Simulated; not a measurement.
# Atoms in MgSc

MgSc (space group Pm3̄m, No. 221); a = 3.601 Å. Cell and atoms were relaxed with r²SCAN.

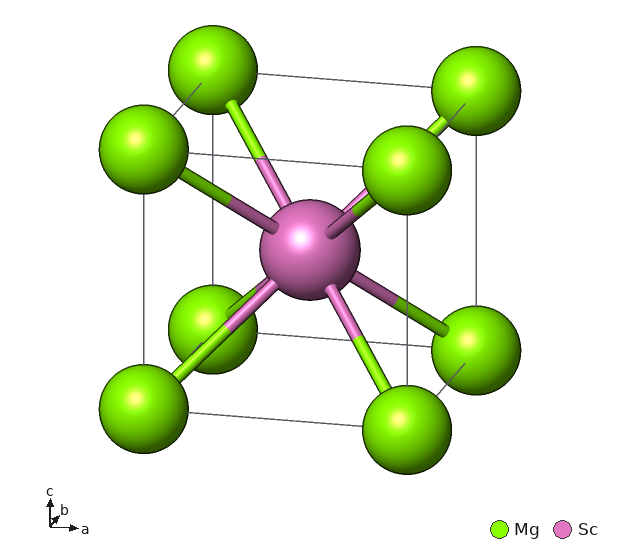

The frame is the conventional cell.

Around each Mg lie eight Sc, at the corners of a regular cube, 3.12 Å away. Around each Sc lie eight Mg and six Sc, eight at 3.12 Å and six at 3.60 Å.

With 1 formula unit in a cell of 46.7 Å³ the density is 2.46 g/cm³. The structure is taken as given: this run doesn't tell whether it is the form that the compound takes at room conditions.

Cost of the run (cell relaxation, r2SCAN, MgSc, 2 atoms, k-mesh 11×11×11, cutoff 500 eV): 3.6 s of wall time on 4 threads of Arm Neoverse V2, shared host.
